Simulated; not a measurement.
# Bands by layer and vacuum level of bilayer T-TiS2, part 3 of 4

Wanted: the bands by layer, the work function or ionisation potential, and valence spectra of bilayer T-TiS2.

DFT, PBE, plane-wave PAW, default files, scalar-relativistic.

So far, work function, upper face (eV): step 3 (relaxation) 5.76.

**4. Layer-resolved bands, DOS and potential**

This is the main run. States are solved along the surface zone's path and weighed by where they lie along the normal, since photoemission sees the top layers.

The input, input.yaml:

```yaml
crystal:
  lattice:
    - [3.3532117628, 0.0, 0.0]
    - [-1.6766058814, 2.9039665708, 0.0]
    - [0.0, 0.0, 23.5425]
  atoms:
    - { symbol: S, position: [0.3333333333, 0.6666666667, 0.6800550594] }
    - { symbol: Ti, position: [0.0, 0.0, 0.6185962494] }
    - { symbol: S, position: [0.6666666667, 0.3333333333, 0.5577567529] }
    - { symbol: S, position: [0.3333333333, 0.6666666667, 0.4422432471] }
    - { symbol: Ti, position: [0.0, 0.0, 0.3814037506] }
    - { symbol: S, position: [0.6666666667, 0.3333333333, 0.3199449406] }
kpoints:
  mp_grid: { grid: [12, 12, 1] }
scf:
  occupations: { method: fermi_dirac, width: 0.02 }
  n_extra_bands: 8
hamiltonian:
  xc: pbe
  pseudopotentials: { kind: paw }
output:
  forces: true
  write_potential: true
  volumetric_format: []
  efg: { contact_densities: true }
  dos:
    projected: true
    de: 0.05
    e_range: [-30, 12]
    method: { smearing: { sigma: 0.12, scheme: gaussian } }
  eigenstates:
    kpoints:
      - [0.33333333, 0.33333333, 0.0]
      - [0.31666667, 0.31666667, 0.0]
      - [0.3, 0.3, 0.0]
      - [0.28333333, 0.28333333, 0.0]
      - [0.26666667, 0.26666667, 0.0]
      - [0.25, 0.25, 0.0]
      # [... 40 more points ...]
      - [0.36666667, 0.26666667, 0.0]
      - [0.35, 0.3, 0.0]
    e_range: [-8.0, 6.0]
    unfold:
      supercell_matrix: [[1, 0, 0], [0, 1, 0], [0, 0, 1]]
      layers:
        axis: 3
        edges: [0.148667, 0.409286, 0.454643, 0.545357, 0.590714, 0.851333]
```

Launch:

```
> dft run input.yaml --threads 2 --pin off --max-ram 4096MiB --backend cpu --events-out ev --progress --plain --runs-dir out
```

Numbers of over 12 decimals in the logs are rounded to 6 here.

The program printed:

```text
[...]
Crystal: 6 atoms, lattice volume = 229.248 Å³
Basis set: ecut = 420 eV, 4507 PW (Γ), exchange–correlation on 48×48×320 points (8 copies of the dense FFT grid, shifted against one another)
Bands: 32, of which v1, the nominal top of the filled ones, is band 24 counted from 1 (23 counted from 0)
Symmetry: 12 space group operations
[...]
k-points: 19 of 144
[...]
SCF iter   1: F=—  HF=-8615.297872 eV  |F-HF|=—  |Δ(HF+E_count)|=         —  Δρ=2.29e-3  dr2=4.33e-2  ethr=1.77e-3  ⟨swp⟩=8.7  Hψ=3084  notcnv=0
[...]
SCF iter   8: F=-8615.296707 eV  HF=-8615.296707 eV  |F-HF|=3.04e-8  |Δ(HF+E_count)|=   7.56e-8  Δρ=1.77e-6  dr2=7.22e-9  ethr=2.08e-10  ⟨swp⟩=15.6  Hψ=4548  notcnv=0
SCF 1 converged in 8 iterations: F = -8615.296707 eV  dr2 = 7.22e-9
[...]
NSCF: frozen V_eff on 48 k-points
WARN: The input density's exchange-correlation potential varies sharply where the density is thin. Do not read a vacuum level from v_tot or v_xc, or from such a field of the output density. On a cell that repeats whose density bears no net charge and no dipole along the vacuum's axis use v_es (v_loc + v_h of the components); under efield.dipole_correction with no amplitude use v_es + v_field, which holds any external [...]
SCF converged after 8 iterations
Free energy (F): -8615.296707 eV
[...]
Internal energy: -8615.295304 eV  (E = F + TS)
E sigma→0 (E₀):  -8615.296005 eV
Entropy (-TS):   -0.001403 eV (-0.234 meV/atom)
Fermi energy:    0.989016 eV
[...]
--- Forces (eV/Å), atoms counted from 1 ---
  atom   1  S     -0.00000000    -0.00000000     0.04461745
  atom   2  Ti     0.00000000     0.00000000     0.11169441
  atom   3  S      0.00000000     0.00000000     0.06530178
  atom   4  S      0.00000000    -0.00000000    -0.06530178
  atom   5  Ti    -0.00000000    -0.00000000    -0.11169441
  atom   6  S      0.00000000     0.00000000    -0.04461745
  max |Σ_I F_I| component: 3.47e-17 eV/Å
[...]
atom   1  S  V_zz =    -2.290136   η = 0.0000   by run symmetry: allowed
            electrostatic potential = -1626.758989 V   contact ρ = 19769.917609 e/Å³
  atom   2  Ti V_zz =    -2.385169   η = 0.0000   by run symmetry: allowed
            electrostatic potential = -2518.035960 V   contact ρ = 56786.479761 e/Å³
  atom   3  S  V_zz =    -0.994067   η = 0.0000   by run symmetry: allowed
            electrostatic potential = -1626.652201 V   contact ρ = 19769.979072 e/Å³
  atom   4  S  V_zz =    -0.994067   η = 0.0000   by run symmetry: allowed
            electrostatic potential = -1626.652201 V   contact ρ = 19769.979072 e/Å³
  atom   5  Ti V_zz =    -2.385169   η = 0.0000   by run symmetry: allowed
            electrostatic potential = -2518.035960 V   contact ρ = 56786.479761 e/Å³
  atom   6  S  V_zz =    -2.290136   η = 0.0000   by run symmetry: allowed
            electrostatic potential = -1626.758989 V   contact ρ = 19769.917609 e/Å³
--- Band table (eV; the first three rows and the last of 19) ---
  k-point 0: bands = [... 20 lower, 1.0671, 1.0671, 1.1811, 1.1811, 1.5427, 1.5427, 1.5541, 1.5541, ... 4 higher]
  k-point 1: bands = [... 20 lower, 0.3983, 0.4486, 0.6515, 0.7620, 1.6997, 1.7130, 1.9342, 1.9628, ... 4 higher]
  k-point 2: bands = [... 20 lower, -0.3264, 0.1487, 0.2733, 0.3923, 1.5841, 1.6523, 2.3576, 2.3986, ... 4 higher]
  k-point 18: bands = [... 20 lower, -1.5902, -1.5463, -1.3438, -1.3438, 2.3297, 2.3383, 2.6098, 2.6098, ... 4 higher]
```

The job ended after 15 s (2 threads of Intel Xeon Platinum 8259CL at 2.50GHz (Skylake/Cascade Lake), shared host; peak memory 0.61 GiB; 24 s of CPU time).

Numbers from this step:

```
free energy                                    : -8615.2967 eV
energy at zero smearing                        : -8615.2960 eV
smearing term TS                               : 0.001403 eV
Fermi energy                                   : 0.9890 eV
share of occupied states in no projected shell : 0.0096 of the occupied states in the window
DOS at the Fermi level                         : 0.8398 states/eV/cell
work function, upper face                      : 5.809 eV
work function, lower face                      : 5.809 eV
```

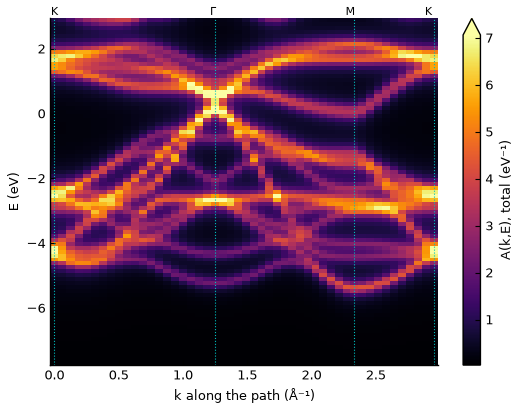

A(k,E), total over k along the path and E. Zero: Fermi level.

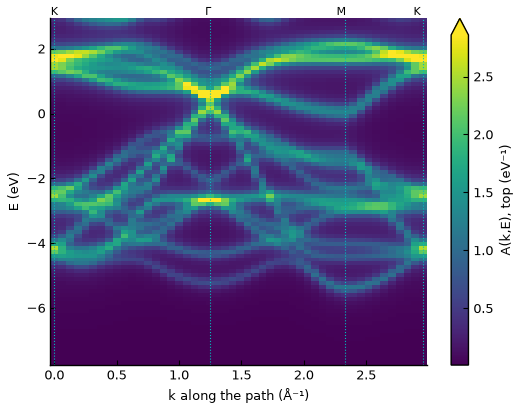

A(k,E), top over k along the path and E. Zero: Fermi level.

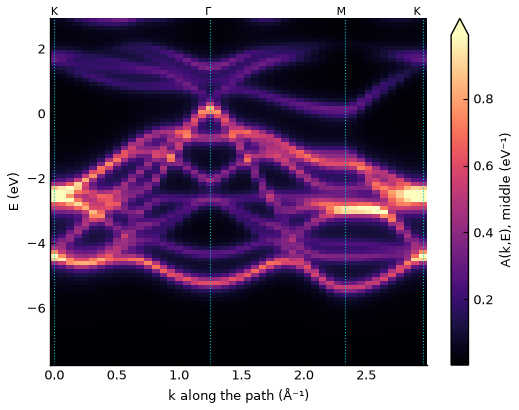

A(k,E), middle over k along the path and E. Zero: Fermi level.

Peaks of A(k,E) at the labelled points: for each region the eleven nearest the zero at most, each over 6 % of that point's highest, and the highest may be left out; weight and spread sum the levels within three half widths or 0.3 eV, so near peaks share levels. Peaks of the spectral function, the first 40 of 64 rows:

| point | weight on | E (eV) | A (1/eV) | weight near the peak | rms spread of levels (eV) |
| --- | --- | --- | --- | --- | --- |
| K | total | -4.2 | 7.332 | 6 | 0.173 |
| K | total | -2.56 | 7.961 | 6 | 0.198 |
| K | total | 1.36 | 5.705 | 4 | 0.138 |
| K | total | 1.64 | 6.76 | 6 | 0.198 |
| K | top | -4.16 | 2.578 | 1.723 | 0.152 |
| K | top | -2.88 | 1.184 | 1.219 | 0.161 |
| K | top | -2.56 | 2.433 | 1.939 | 0.206 |
| K | top | -2.38 | 2.211 | 1.597 | 0.118 |
| K | top | 1.36 | 2.501 | 1.751 | 0.138 |
| K | top | 1.64 | 2.957 | 2.635 | 0.198 |
| K | middle | -4.44 | 1.037 | 0.592 | 0.093 |
| K | middle | -2.56 | 1.479 | 0.999 | 0.173 |
| K | middle | 1.64 | 0.303 | 0.191 | 0.122 |
| Γ | total | -5.24 | 2.222 | 1 | 0 |
| Γ | total | -4.32 | 2.28 | 1 | 0 |
| Γ | total | -2.66 | 8.597 | 4 | 0.016 |
| Γ | total | -2.04 | 2.721 | 1 | 0 |
| Γ | total | -0.76 | 2.583 | 1 | 0 |
| Γ | total | 0.16 | 8.574 | 8 | 0.216 |
| Γ | total | 0.56 | 9.815 | 7 | 0.251 |
| Γ | total | 0.96 | 3.618 | 5 | 0.171 |
| Γ | total | 1.42 | 2.748 | 2 | 0.222 |
| Γ | top | -5.24 | 0.658 | 0.292 | 0 |
| Γ | top | -4.32 | 0.894 | 0.397 | 0 |
| Γ | top | -2.66 | 3.06 | 1.426 | 0.016 |
| Γ | top | -2.04 | 0.915 | 0.331 | 0 |
| Γ | top | -0.76 | 0.82 | 0.314 | 0 |
| Γ | top | 0.16 | 2.514 | 2.849 | 0.209 |
| Γ | top | 0.56 | 4.144 | 2.703 | 0.232 |
| Γ | top | 0.96 | 1.422 | 2.16 | 0.165 |
| Γ | top | 1.42 | 0.931 | 0.717 | 0.221 |
| Γ | middle | -5.24 | 0.608 | 0.282 | 0 |
| Γ | middle | -4.32 | 0.287 | 0.124 | 0 |
| Γ | middle | -2.66 | 0.377 | 0.164 | 0.016 |
| Γ | middle | -2.04 | 0.436 | 0.189 | 0 |
| Γ | middle | -0.76 | 0.47 | 0.203 | 0 |
| Γ | middle | 0.12 | 0.867 | 0.476 | 0.11 |
| Γ | middle | 1 | 0.202 | 0.246 | 0.294 |
| Γ | middle | 1.42 | 0.377 | 0.222 | 0.196 |
| M | total | -5.4 | 4.337 | 2 | 0.012 |

The DOS has structure finer than the step of the table below, so its rows give means over 1 eV, whole bins alone (the curve runs from -15.6 to 2.67 eV). Peaks (eV: height): total -12.0: 10.8, -4.0: 6.67, -2.7: 12.8, 1.7: 11.7; S 3p -4.0: 5.04, -3.4: 3.20, -2.7: 8.17, -1.4: 5.22; Ti 3d -2.7: 4.23, 0.8: 4.42, 1.7: 9.80; S 3s -11.9: 9.45; Ti 4s -13.3: 0.495, -12.9: 0.479, -12.6: 0.404, -4.8: 0.289.

* holds the states left over by the projection beside any projected weight of its own. The DOS by E, zero at the Fermi level; means over each step; values in states/eV/cell:

```csv
E (eV),total,S 3p,Ti 3d,S 3s,Ti 4s,Ti 4p*
-15,0,0,0,0,0,0
-14,0.262,0.00349,3.3e-4,0.154,0.103,5.3e-4
-13,1.78,0.0501,0.0301,1.28,0.406,0.0108
-12,5.96,0.0953,0.450,5.20,0.161,0.0395
-11,4.8e-4,0,3.5e-5,4.3e-4,1.5e-6,4.3e-6
-10,0,0,0,0,0,0
-9,0,0,0,0,0,0
-8,0,0,0,0,0,0
-7,0,0,0,0,0,0
-6,0.0184,0.0125,0.00328,1.5e-4,0.00232,1.5e-4
-5,2.87,2.08,0.502,0.0567,0.203,0.0353
-4,4.91,3.66,0.841,0.152,0.172,0.0913
-3,7.36,4.89,2.16,0.134,0.0699,0.114
-2,5.23,4.03,0.934,0.130,0.0385,0.0955
-1,3.29,2.72,0.464,0.0377,0.00776,0.0572
0,1.50,0.465,0.965,0.0197,0.00985,0.0360
1,4.41,0.902,3.37,0.0254,0.0205,0.0859
2,6.41,0.998,5.28,0.0156,0.0680,0.0554
```

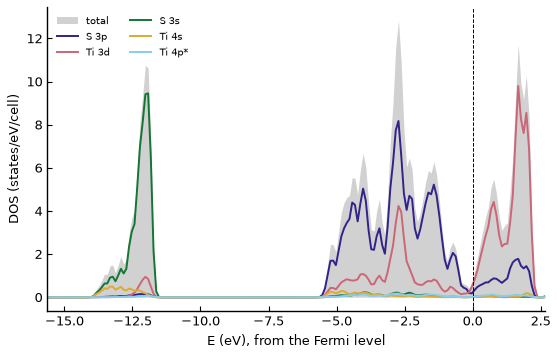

DOS, plotted against E.

This run's widths, added to any smearing of the DOS itself: Gaussian 0.6 eV, Lorentzian 0.1 eV plus 0.08 an eV of depth. Table of intensity by binding energy, zero at the Fermi level; values in % of the maximum within 13 eV:

```
binding energy (eV)  40.8 eV  400 eV  1486.7 eV  5414.7 eV
                  0     7.75    7.72       4.29       1.59
                  2     52.7    70.3       41.6       15.6
                  4     44.4    61.0       37.7       15.9
                  6     4.19    5.94       4.35       2.44
                  8     1.26    2.31       2.84       2.52
                 10     2.42    5.58       8.70       8.56
                 12     24.7    60.0       97.7       97.6
                 14     3.73    10.6       17.8       18.0
```

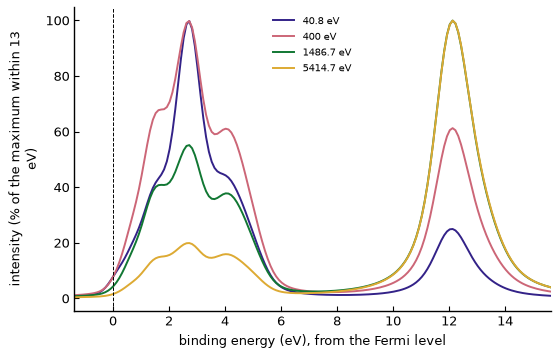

Intensity, plotted against binding energy.

Maxima picked by a test of local sharpness, so broad peaks and shoulders can be missing; peaks within 0.45 eV of a curve's cut are left out. Valence peaks, by row:

```
photon energy (eV)  binding energy (eV)  height (% of the maximum within 13 eV)  main shell  its share (%)
              40.8                 12.1                                   25.05        S 3s          62.81
              40.8                  2.7                                     100       Ti 3d          83.06
               400                 12.1                                   61.28        S 3s          92.48
               400                 4.05                                   61.09        S 3p          76.33
               400                  2.7                                     100        S 3p          68.45
              1487                12.15                                     100        S 3s          97.35
              1487                 4.05                                   37.86        S 3p          76.12
              1487                  2.7                                   55.27        S 3p          77.27
              5415                12.15                                     100        S 3s          98.01
              5415                 4.05                                   15.96        S 3p          54.92
              5415                  2.7                                   19.97        S 3p           65.2
```

The planar mean, electrostatic potential oscillates, so the rows of the table below give means over windows of 2.5 Å about each position, cut where the curve ends. Its maxima inside the range that stand out by 2 % of the span (Å: eV): 8.2: -5.94, 9.7: -6.24, 11.8: 4.47, 13.8: -6.24, 15.3: -5.94. Its minima: 7.8: -6.89, 9.0: -9.71, 10.2: -7.06, 13.4: -7.06, 14.6: -9.71, 15.7: -6.89.

From the Fermi level. The planar mean, electrostatic potential by z; means over each step:

```
z (Å)  planar mean, electrostatic potential (eV)
  0.0                                       5.81
  2.5                                       5.81
  5.0                                       5.71
  7.5                                      -3.64
 10.0                                      -6.18
 12.5                                      -1.19
 15.0                                      -7.37
 17.5                                       3.57
 20.0                                       5.81
 22.5                                       5.81
```

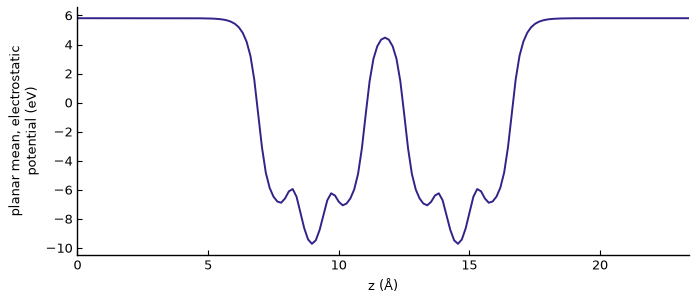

Planar mean, electrostatic potential, plotted against z.

The intensity has structure finer than the step of the table below, so its rows give means over 2 eV, whole bins alone (the curve runs from -15.6 to 1.38 eV). Peaks (eV: height): S K-beta -2.6: 100.0; S K-beta, E along x -2.6: 98.3; S K-beta, E along y -2.6: 98.3; S K-beta, E along z -2.6: 103; S L2,3 -12.1: 99.9.

Shapes are the site's partial DOS without matrix elements, which overweights lines from ligand s bands. The intensity by emission energy less the core level's binding energy, zero at the Fermi level; means over each step; values in % of the unpolarised maximum:

```csv
emission energy less the core level's binding energy (eV),S K-beta,"S K-beta, E along x","S K-beta, E along y","S K-beta, E along z","S L2,3",Ti L-alpha
-14,0.917,0.861,0.861,1.03,22.3,2.09
-12,1.66,1.52,1.52,1.93,74.8,8.40
-10,1.52,1.50,1.50,1.54,11.3,1.95
-8,3.09,3.18,3.18,2.90,2.48,1.40
-6,17.8,19.0,19.0,15.4,1.67,8.56
-4,72.3,73.5,73.5,69.9,4.71,49.3
-2,88.0,84.4,84.4,95.1,4.45,63.7
0,23.2,21.6,21.6,26.3,0.698,11.1
```

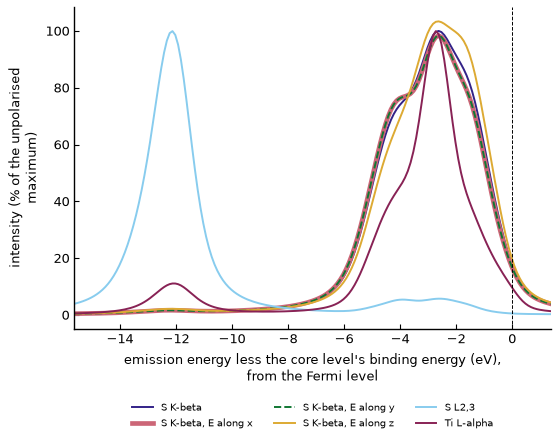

Intensity against emission energy less the core level's binding energy.

Shapes are the site's partial DOS without matrix elements, which overweights lines from ligand s bands. Emission peaks, by row:

```csv
line,energy (eV),height (%)
S K-beta,-2.65,100
"S K-beta, E along x",-2.65,98.31
"S K-beta, E along y",-2.65,98.31
"S K-beta, E along z",-2.65,103.4
"S L2,3",-12.15,100
Ti L-alpha,-12.1,11.1
Ti L-alpha,-2.7,100
```

The spectra weight each projected shell by its atomic cross section (Dirac–Hartree–Slater) and angular factor, for unpolarised light with the analyser at 60° from the beam. Broadening, on top of any smearing of the DOS itself: a Gaussian of 0.6 eV and a Lorentzian of 0.1 eV plus 0.08 times the binding energy (full widths), Fermi edge at 20 K. Each atom is damped by exp[−depth/(λ cos θ)], θ = 60° from the normal, λ from the universal curve. Curves are cut 10 eV under the photon energy, above any shell that the free atom's threshold puts out of reach, or at the lower edge of the window: 15.7 eV at 40.8 eV, 15.7 eV at 400 eV, 15.7 eV at 1486.7 eV and 15.7 eV at 5414.7 eV. A star in tables and legends marks shells that hold the states left over by the projection (1.0 % of the filled ones), a stand-in for orbitals that the files don't project on. Dipole terms alone, which is rough above 3 keV; no background, satellites or final-state effects.

Share of each shell in the spectrum's area (%), by photon energy:

```
shell  40.8 eV  400 eV  1486.7 eV  5414.7 eV
 S 3s     12.6    30.8       58.0       80.4
 S 3p     18.4    52.6       35.8       15.0
Ti 4s      0.5     1.0        2.2        3.8
Ti 3d     68.5    15.4        3.9        0.6
```

Cross sections used, in Mb an electron:

```
shell  40.8 eV  400 eV  1486.7 eV  5414.7 eV
 S 3s     0.21   0.013     9.8e-4     4.3e-5
 S 3p     0.14  0.0092     2.5e-4     3.5e-6
Ti 4s    0.061  0.0027     2.3e-4     1.3e-5
Ti 3d      2.0  0.0092     9.2e-5     4.4e-7
```

(Continued in part 4 of 4.)

[Logs are printed without paths, hosts, clocks, repeated set-up lines and the standing remarks that a program may print on its own settings, such as how far it seeks lower states.]

[Hosts, paths, dates, database ids (printed as entryN), source tags and the programs' standing remarks are cut or masked in the printed files.]

[Maps of the electrostatic potential energy from the program leave out the sawtooth potential of an applied field or a dipole correction, so their vacuum need not be flat; work functions include it.]
